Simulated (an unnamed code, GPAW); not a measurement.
# Energy-loss spectra of Mg3CuN (model structure) at finite momentum

What would EELS show for Mg3CuN (model structure) at finite q? The cell was made here by substitution or stacking, whether or not such a phase is known. It was built so: All Ag replaced by Cu and Mn replaced by Mg in the Pm-3m structure of Mn3AgN. The cell is first relaxed with the unnamed code.

Program: GPAW 26.7.0. Level of theory: DFT, LDA, plane-wave PAW (GPAW data sets), scalar-relativistic, RPA, finite momentum transfer. Results are calculated unless marked as measured.

**1. Starting point**

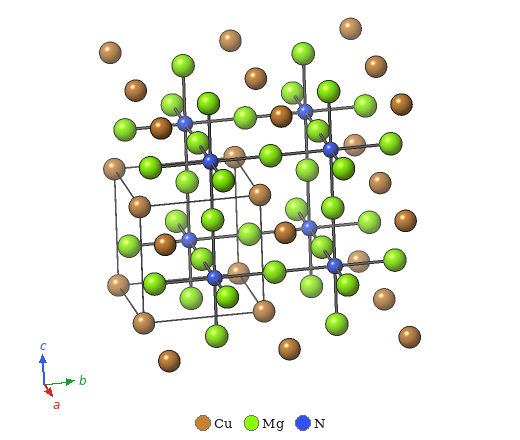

Start, viewed slightly off an axis; copper orange, magnesium green, nitrogen blue. 2×2×2 cells are drawn. Some periodic images of atoms are drawn too.

**2. Relaxation**

The structure was built or cut out here, so it is relaxed before any spectrum is computed.

This step: DFT, LDA, plane-wave PAW, default files, scalar-relativistic, relaxation (unnamed code).

input.yaml reads:

```yaml
crystal:
  lattice:
    - [3.9794955, 0.0, 0.0]
    - [0.0, 3.9794955, 0.0]
    - [0.0, 0.0, 3.9794955]
  atoms:
    - { symbol: Cu, position: [0.0, 0.0, 0.0] }
    - { symbol: Mg, position: [0.5, 0.5, 0.0] }
    - { symbol: Mg, position: [0.5, 0.0, 0.5] }
    - { symbol: Mg, position: [0.0, 0.5, 0.5] }
    - { symbol: "N", position: [0.5, 0.5, 0.5] }
kpoints:
  mp_grid: { grid: [6, 6, 6] }
scf:
  occupations: { method: fermi_dirac, width: 0.05 }
hamiltonian:
  xc: lda
output:
  forces: true
  stress: true
relax:
  f_tol: 0.02
  max_steps: 50
  cell: {}
```

Launch:

```
$ dft run input.yaml --threads 1 --pin off --max-ram 4096MiB --backend cpu --events-out ev --progress --plain --runs-dir out
```

Numbers of over 12 decimals in the logs are rounded to 6 here.

Output:

```text
Engine: dft, x86_64-unknown-linux-gnu
Pseudopotentials: kind: paw
Pseudopotential: Cu, paw, valence charge 19, recommended cutoff 420 eV (normal), Cu.paw
Pseudopotential: Mg, paw, valence charge 10, recommended cutoff 420 eV (normal), Mg.paw
Pseudopotential: N, paw, valence charge 5, recommended cutoff 420 eV (normal), N.paw
Functional definition: SPW92
  exchange = slater_x
  correlation = pw_c
[...]
F+E_penalty+E_count = -12635.99011157 eV   max|allowed force component| = 7.141e-30 eV/Å   (the final SCF, on the basis selected at the relaxed cell)
  cell:  # Å, volume = 71.3113 Å³
    - [4.146862, 0, 0]
    - [0, 4.146862, 0]
    - [0, 0, 4.146862]
  atoms:
    - { symbol: Cu, position: [0, 0, 0] }
    - { symbol: Mg, position: [0.5, 0.5, 0] }
    - { symbol: Mg, position: [0.5, 0, 0.5] }
    - { symbol: Mg, position: [0, 0.5, 0.5] }
    - { symbol: N, position: [0.5, 0.5, 0.5] }
[key lines of the parts left out:]
SCF converged after 6 iterations
Free energy (F): -12635.990112 eV
Fermi energy:    8.950002 eV
P = ⅓ Tr σ = 0.0176 GPa (0.176 kbar)
```

Elapsed: 15 s, on 1 thread of Intel Xeon Platinum 8488C (Sapphire Rapids), shared host; peak memory 0.41 GiB.

The steps of the relaxation:

```
step  energy less that of the first step (eV)  largest force component (eV/Å)  pressure (GPa)  volume (Å³)
   1                                   0.0000                          0.0000           13.91        63.02
   2                                  -0.2429                          0.0000            5.89        67.11
   3                                  -0.3071                          0.0000            0.80        70.47
   4                                  -0.3079                          0.0000           -0.03        71.09
  5*                                  -0.3244                          0.0000            0.29        71.09
   6                                  -0.3244                          0.0000            0.02        71.31
  7*                                  -0.3245                          0.0000            0.02        71.31
```

Relaxation steps marked * repeat the geometry before them on a plane-wave basis chosen anew for their cell, so energy and pressure can jump there.

The run keeps the 48 symmetry operations that it works with, so distortions that break them were not tested.

```
conventional cell, symmetrised  before  after   change
                         a (Å)   3.979  4.147   +4.2 %
                         b (Å)   3.979  4.147   +4.2 %
                         c (Å)   3.979  4.147   +4.2 %
              volume (Å³/atom)   12.60  14.26  +13.2 %
```

Final coordinates:

```xyz
5
Lattice="4.1469 0.0000 0.0000 0.0000 4.1469 0.0000 0.0000 0.0000 4.1469" Properties=species:S:1:pos:R:3 pbc="T T T"
Cu    0.0000    0.0000    0.0000
Mg    2.0734    2.0734    0.0000
Mg    2.0734    0.0000    2.0734
Mg    0.0000    2.0734    2.0734
N     2.0734    2.0734    2.0734
```

The relaxation ends with a pressure of 0.02 GPa.

**3. Ground state**

The self-consistent density comes first; it also tells whether there is a gap, which decides the occupations and the need for a Drude term.

This step: DFT, LDA, plane-wave PAW (GPAW data sets), scalar-relativistic, ground state (GPAW 26.7.0).

gs.py reads:

```python
from ase import Atoms
from ase.dft.bandgap import bandgap
from gpaw import GPAW, PW, FermiDirac

atoms = Atoms(['Cu', 'Mg', 'Mg', 'Mg', 'N'],
              cell=[[4.146861683900, 0.000000000000, 0.000000000000],
                    [0.000000000000, 4.146861683900, 0.000000000000],
                    [0.000000000000, 0.000000000000, 4.146861683900]],
              scaled_positions=[[0.000000000000, 0.000000000000, 0.000000000000],
                                [0.500000000000, 0.500000000000, 0.000000000000],
                                [0.500000000000, 1.000000000000, 0.500000000000],
                                [1.000000000000, 0.500000000000, 0.500000000000],
                                [0.500000000000, 0.500000000000, 0.500000000000]],
              pbc=[True, True, True])
atoms.calc = GPAW(mode=PW(400), xc='LDA', kpts={'size': (6, 6, 6), 'gamma': True},
                  occupations=FermiDirac(0.05), maxiter=150, txt='gs.txt')
print('energy (eV)', atoms.get_potential_energy())
print('Fermi level (eV)', atoms.calc.get_fermi_level())
print('valence electrons', atoms.calc.get_number_of_electrons())
print('gap (eV)', bandgap(atoms.calc, output=None)[0])
print('direct gap (eV)', bandgap(atoms.calc, direct=True, output=None)[0])
atoms.calc.write('gs.gpw')
```

Launch:

```
$ OMP_NUM_THREADS=1 python gs.py
```

Output:

```text
__  _  _
 | _ |_)|_||  |
 |__||  | ||/\| - 26.7.0

Versions:
  Python: 3.12.14
  ASE:    3.29.0
  Numpy:  2.5.5
  Scipy:  1.18.1
  Libxc:  7.0.0

Input parameters:
  mode=PW(ecut=400.0),
  kpts=MonkhorstPack(size=(6, 6, 6), gamma=True),
  maxiter=150,
  occupations=Occupations(name='fermi-dirac', width=0.05, fixmagmom=False),
  xc=XC(name='LDA')

Diagonalizing LCAO Hamiltonian
Converting LCAO to pw mode
    .---------.
[...]
|          0 |       -69.186 |     2.000 |
|        ... |               |           |
|         14 |         1.647 |     2.000 |
|         15 |         1.647 |     2.000 |
[...]
|         29 |        13.314 |     0.000 |
|        ... |               |           |
|         31 |        14.537 |     0.000 |

No gap
No difference between direct/indirect transitions

--- standard output ---
energy (eV) -18.914719
Fermi level (eV) 5.427767
valence electrons 46.0
gap (eV) 0.0
direct gap (eV) 0.0
[key lines of the parts left out:]
Converged in 13 steps
Free energy:     -18.919239
dipole moment: (-15.119907, -15.119907, -15.119907)  # |e|*Ang
```

Read-outs, printed or worked out from the files:

| Item | Value |
| --- | --- |
| energy | -18.91 eV |
| Fermi energy | 5.428 eV |
| electrons | 46 |

There are states at the Fermi level within the smearing, so the occupations stay smeared.

**4. Bands for the response**

The response needs many more empty bands than the density does.

This step: DFT, LDA, plane-wave PAW (GPAW data sets), scalar-relativistic, bands at fixed density (GPAW 26.7.0).

nscf.py reads:

```python
from ase.dft.bandgap import bandgap
from gpaw import GPAW, FermiDirac

calc = GPAW('gs.gpw').fixed_density(kpts={'size': (8, 8, 8), 'gamma': True}, nbands=54, convergence={'bands': 48},
                                    occupations=FermiDirac(0.05), txt='nscf.txt')
print('gap (eV)', bandgap(calc, output=None)[0])
print('direct gap (eV)', bandgap(calc, direct=True, output=None)[0])
print('top band over the Fermi level (eV)', min(calc.get_eigenvalues(kpt=k)[47] for k in range(len(calc.get_ibz_k_points()))) - calc.get_fermi_level())
calc.write('full.gpw', mode='all')
```

Launch:

```
$ OMP_NUM_THREADS=1 python nscf.py
```

Output:

```text
Diagonalizing LCAO Hamiltonian
Converting LCAO to pw mode
convergence criteria:
- Maximum integral of absolute [eigenst]ate change: 4e-08 eV^2 / valence electron
maximum number of iterations: 150

SCF iterations
|iter     |      energy | eigst |  dens |
|iter:   1||             | +2.79 |       |
|iter:   2||             | +1.72 |       |
|iter:   3||             | +0.75 |       |
[...]
|iter:  11||             | -6.28 |       |
|iter:  12||             | -7.09 |       |
|iter:  13||             | -7.61c|       |
SCF steps: 13
  __  _  _
 | _ |_)|_||  |
 |__||  | ||/\| - 26.7.0

Versions:
  Python: 3.12.14
  ASE:    3.29.0
  Numpy:  2.5.5
  Scipy:  1.18.1
  Libxc:  7.0.0

Input parameters:
  mode=PW(ecut=400.0),
  convergence={'bands': 48},
  gpts=array([20, 20, 20]),
  kpts=MonkhorstPack(size=(8, 8, 8), gamma=True),
  maxiter=150,
  nbands=54,
  occupations=Occupations(name='fermi-dirac', width=0.05, fixmagmom=False),
  parallel={},
  xc=XC(name='LDA')

--- standard output ---
gap (eV) 0.0
direct gap (eV) 0.0
top band over the Fermi level (eV) 18.829919
```

**5. Loss at finite momentum**

The inverse dielectric function at finite momentum is what electrons and inelastic X-rays measure.

This step: DFT, LDA, plane-wave PAW (GPAW data sets), scalar-relativistic, RPA, finite momentum transfer (GPAW 26.7.0).

eels.py reads:

```python
import numpy as np
from gpaw.response.df import DielectricFunction

df = DielectricFunction('full.gpw', frequencies={'type': 'nonlinear', 'domega0': 0.03, 'omega2': 8},
                        ecut=30,
                        eta=0.1,
                        nbands=48,
                        txt='df.txt')
for i, q_c in enumerate([[0.0000000000, 0.0000000000, 0.1250000000], [0.0000000000, 0.0000000000, 0.2500000000], [0.0000000000, 0.0000000000, 0.5000000000]]):
    df.get_eels_spectrum(xc='RPA', q_c=np.array(q_c), filename=f'eels_{i}.csv')
```

Launch:

```
$ OMP_NUM_THREADS=1 python eels.py
```

Output:

```text
Using integrator: PointIntegrator
NonLinearFrequencyDescriptor(from 0.000 to 98.221 eV, 539 points)
Nonperiodic BCs:  [False False False]
Using integrator: PointIntegrator
NonLinearFrequencyDescriptor(from 0.000 to 98.221 eV, 539 points)
Nonperiodic BCs:  [False False False]
Using integrator: PointIntegrator

Calculating chi0 body with:
    Ground state adapter containing:
    Number of spins: 1
    Number of kpoints: 512
    Number of irreducible kpoints: 35
    Number of completely occupied states: 22
    Number of partially occupied states: 25

    Linear response parametrization:
    q_c: [0.0, 0.0, 0.125]
    Number of frequency points: 539
    Planewave cutoff: 30.0
    Number of bands: 48
    Number of planewaves: 27
    Broadening (eta): 0.1

Integrating chi0 body.

Symmetries of q_c:
    Direct symmetries (Uq -> q): 8
    Indirect symmetries (TUq -> q): 0
In total 8 allowed symmetries.

120 groups of equivalent kpoints. 76.5625% reduction.

Integral kind: spectral function
```

Read-outs, printed or worked out from the files:

| Property | Result |
| --- | --- |
| centre of weight of the strongest loss peak in the window | 14.82 eV |

The loss function −Im 1/ε(q,E) has structure finer than the step of the table below, so its rows give means over 1 eV, whole bins alone (the curve runs from 0 to 18.7 eV). Peaks (eV: height): q = 0.19 Å⁻¹ 14.2: 2.07, 18.3: 1.07; q = 0.38 Å⁻¹ 14.4: 2.13; q = 0.76 Å⁻¹ 15.4: 1.69, 16.2: 1.72.

The momentum lies along (0.00, 0.00, 1.00); shown as far as the bands summed reach, 19 eV; sum at mesh points, not converged in k. The loss function −Im 1/ε(q,E) by energy loss; means over each step:

```
energy loss (eV)  q = 0.19 Å⁻¹  q = 0.38 Å⁻¹  q = 0.76 Å⁻¹
               1        0.0269        0.0351        0.0335
               2        0.0691        0.0617        0.0493
               3         0.120         0.108        0.0726
               4         0.174         0.143        0.0842
               5         0.189         0.171         0.132
               6         0.209         0.183         0.155
               7         0.450         0.392         0.269
               8         0.519         0.511         0.370
               9         0.507         0.470         0.436
              10         0.734         0.715         0.511
              11         0.854         0.790         0.630
              12         0.919         0.885         0.754
              13          1.19          1.05         0.836
              14          1.76          1.65          1.19
              15          1.75          1.87          1.59
              16          1.64          1.59          1.48
              17          1.05          1.06         0.962
              18         0.929         0.969          1.13
```

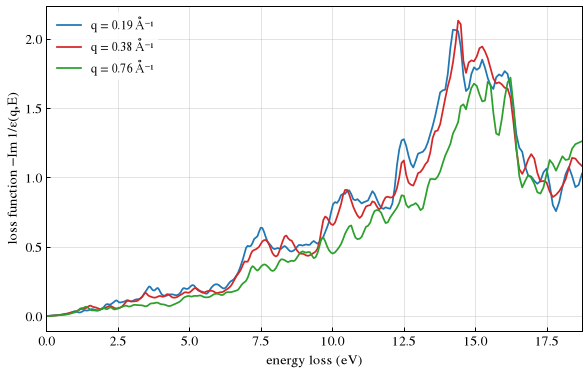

Loss function −Im 1/ε(q,E), plotted against energy loss.

**6. Loss with ALDA**

The adiabatic LDA kernel adds short-range exchange and correlation to the response; in crystals it binds no excitons.

This step: DFT, LDA, plane-wave PAW (GPAW data sets), scalar-relativistic, linear-response TDDFT with the ALDA kernel, finite momentum transfer (GPAW 26.7.0).

eels.py reads:

```python
import numpy as np
from gpaw.response.df import DielectricFunction

df = DielectricFunction('full.gpw', frequencies={'type': 'nonlinear', 'domega0': 0.03, 'omega2': 8},
                        ecut=30,
                        eta=0.1,
                        nbands=48,
                        txt='df.txt')
for i, q_c in enumerate([[0.0000000000, 0.0000000000, 0.2500000000], [0.0000000000, 0.0000000000, 0.5000000000]]):
    df.get_eels_spectrum(xc='ALDA', q_c=np.array(q_c), filename=f'eels_{i}.csv')
```

Launch:

```
$ OMP_NUM_THREADS=1 python eels.py
```

Output:

```text
Using integrator: PointIntegrator
NonLinearFrequencyDescriptor(from 0.000 to 98.221 eV, 539 points)
Nonperiodic BCs:  [False False False]
Using integrator: PointIntegrator
NonLinearFrequencyDescriptor(from 0.000 to 98.221 eV, 539 points)
Nonperiodic BCs:  [False False False]
Using integrator: PointIntegrator

Calculating chi0 body with:
    Ground state adapter containing:
    Number of spins: 1
    Number of kpoints: 512
    Number of irreducible kpoints: 35
    Number of completely occupied states: 22
    Number of partially occupied states: 25

    Linear response parametrization:
    q_c: [0.0, 0.0, 0.25]
    Number of frequency points: 539
    Planewave cutoff: 30.0
    Number of bands: 48
    Number of planewaves: 24
    Broadening (eta): 0.1

Integrating chi0 body.

Symmetries of q_c:
    Direct symmetries (Uq -> q): 8
    Indirect symmetries (TUq -> q): 0
In total 8 allowed symmetries.

120 groups of equivalent kpoints. 76.5625% reduction.

Integral kind: spectral function
```

The loss function −Im 1/ε(q,E) has structure finer than the step of the table below, so its rows give means over 1 eV, whole bins alone (the curve runs from 0 to 18.7 eV). Peaks (eV: height): q = 0.38 Å⁻¹ 14.4: 2.13, 18.4: 1.23; q = 0.76 Å⁻¹ 15.0: 1.72, 16.1: 1.67.

The momentum lies along (0.00, 0.00, 1.00); shown as far as the bands summed reach, 19 eV; sum at mesh points, not converged in k. Loss function −Im 1/ε(q,E) against energy loss; means over each step:

```
energy loss (eV)  q = 0.38 Å⁻¹  q = 0.76 Å⁻¹
               1        0.0372        0.0387
               2        0.0635        0.0550
               3         0.112        0.0810
               4         0.143        0.0932
               5         0.173         0.147
               6         0.189         0.172
               7         0.406         0.303
               8         0.514         0.411
               9         0.471         0.475
              10         0.723         0.561
              11         0.792         0.688
              12         0.891         0.809
              13          1.06         0.902
              14          1.66          1.29
              15          1.84          1.62
              16          1.56          1.45
              17          1.10         0.964
              18          1.03          1.17
```

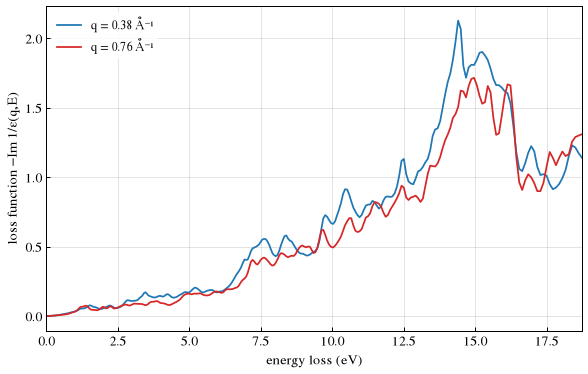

Loss function −Im 1/ε(q,E), plotted against energy loss.

**7. Results**

| Item | Value |
| --- | --- |
| centre of weight of the strongest loss peak in the window (loss at finite momentum, q = 0.19 per Å) | 14.8 eV |

What this shows: At q = 0.19 Å⁻¹ the loss function has distinct maxima near 12.5 eV, 14.3 eV, 15.2 eV and 18.3 eV. Heights and fine structure depend on the k-mesh and the broadening typed. The window ends at 19 eV, and stronger loss can lie above it. 

[Machine, clock and banner lines and Python warnings are left out of the logs.]

[Logs are printed without paths, hosts, clocks, repeated set-up lines and the standing remarks that a program may print on its own settings, such as how far it seeks lower states.]

[Hosts, paths, dates, database ids (printed as entryN), source tags and the programs' standing remarks are cut or masked in the printed files.]
